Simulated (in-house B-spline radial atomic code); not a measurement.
# Ge⁴⁺: ionisation energy by several methods

How far do functionals differ on the ionisation energy of Ge⁴⁺? Each run solves Ge⁴⁺ and then the next ion ([Ar] 3d9).

Program: in-house B-spline radial atomic code version 1. Level of theory: scalar-relativistic (X2C), several functionals, spin-polarised, exact exchange averaged over the configuration; spherical all-electron atom at the radial basis limit. These are calculated values, not measurements, unless marked.

## (1) The system

```
element       : germanium (Z = 32)
charge        : +4
electrons     : 28
configuration : [Ar] 3d10
nucleus       : Fermi, rms radius 4.074 fm
```

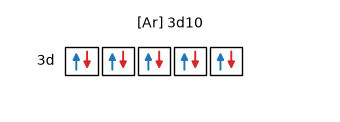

Occupation of the outer shells (arrows by Hund's rule).

Where spins are not typed, each open shell is filled with up spins first.

## (2) LC-ωPBE, a range-separated hybrid

The run's settings:

```ini
Z = 32
electrons = 28.0
configuration = [Ar] 3d10
hamiltonian = x2c
method = lc_wpbe
spin_polarised = True
nucleus = fermi
rms_radius = 4.0742
mass_number = 74
atomic_mass = 73.92117776
speed_of_light = 137.035999084
exact_exchange = averaged over the configuration
```

The run is started by

```console
> python run_scf.py task.json out
```

One command runs all members of the session, one after another, from task.json.

## (3) TPSSh, a global hybrid

Changes to the settings of step 2:

```diff
@@ -4,3 +4,3 @@
 hamiltonian = x2c
-method = lc_wpbe
+method = tpssh
 spin_polarised = True
```

## (4) ωB97X, a range-separated hybrid

Changes to the settings of step 3:

```diff
@@ -4,3 +4,3 @@
 hamiltonian = x2c
-method = tpssh
+method = wb97x
 spin_polarised = True
```

## (5) CAM-B3LYP, a range-separated hybrid

Changes to the settings of step 4:

```diff
@@ -4,3 +4,3 @@
 hamiltonian = x2c
-method = wb97x
+method = camb3lyp
 spin_polarised = True
```

## (6) M06-2X, a global hybrid

Changes to the settings of step 5:

```diff
@@ -4,3 +4,3 @@
 hamiltonian = x2c
-method = camb3lyp
+method = m062x
 spin_polarised = True
```

Before running: The tabulated ionisation energy is 90.5 ± 0.019 eV (measured; NIST Atomic Spectra Database). What does each method give, and which comes nearest?

**Answer**, as computed:

| method | rung | total energy (hartree) | ΔSCF (eV) | −ε highest (eV) | ΔSCF less tabulated (eV) |
| --- | --- | --- | --- | --- | --- |
| TPSSh | global hybrid | -2094.9343 | 90.432 | 79.489 (3d up) | -0.068 |
| M06-2X | global hybrid | -2095.0783 | 89.931 | 86.228 (3d up) | -0.569 |
| LC-ωPBE | range-separated hybrid | -2094.7137 | 90.570 | 83.712 (3d up) | +0.070 |
| ωB97X | range-separated hybrid | -2095.0559 | 90.108 | 83.852 (3d up) | -0.392 |
| CAM-B3LYP | range-separated hybrid | -2095.0771 | 90.549 | 83.318 (3d up) | +0.049 |

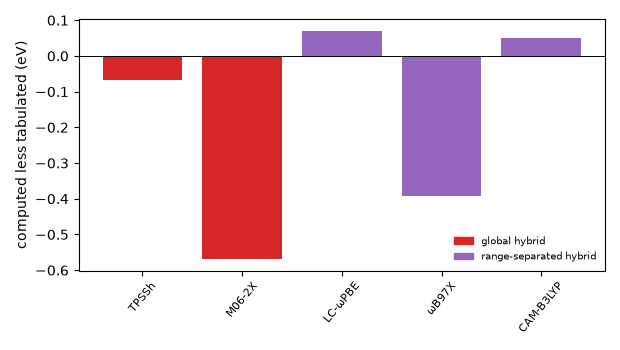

Error of each method against the tabulated value; one colour a rung.

Tables give 90.5 ± 0.019 eV (measured; NIST Atomic Spectra Database) for the ionisation energy. CAM-B3LYP misses by +0.049 eV, the least, and M06-2X by -0.569 eV (0.63 %), the most. Relativistic terms that these runs lack can be as large as the gaps between close methods, so the nearest may be so by luck. Spin-orbit coupling is left out. Open shells are averaged (over orientations, and over spins where the run is restricted), while tables refer to the lowest levels.

**Sources of the measured values.**

NIST Atomic Spectra Database reports: ionisation energy of Ge⁴⁺ 90.5 ± 0.019 eV.

Cost: 5 timed runs behind this needed 0.58 to 3.6 s of wall time each (median 1.2 s), on one thread (processor not recorded).
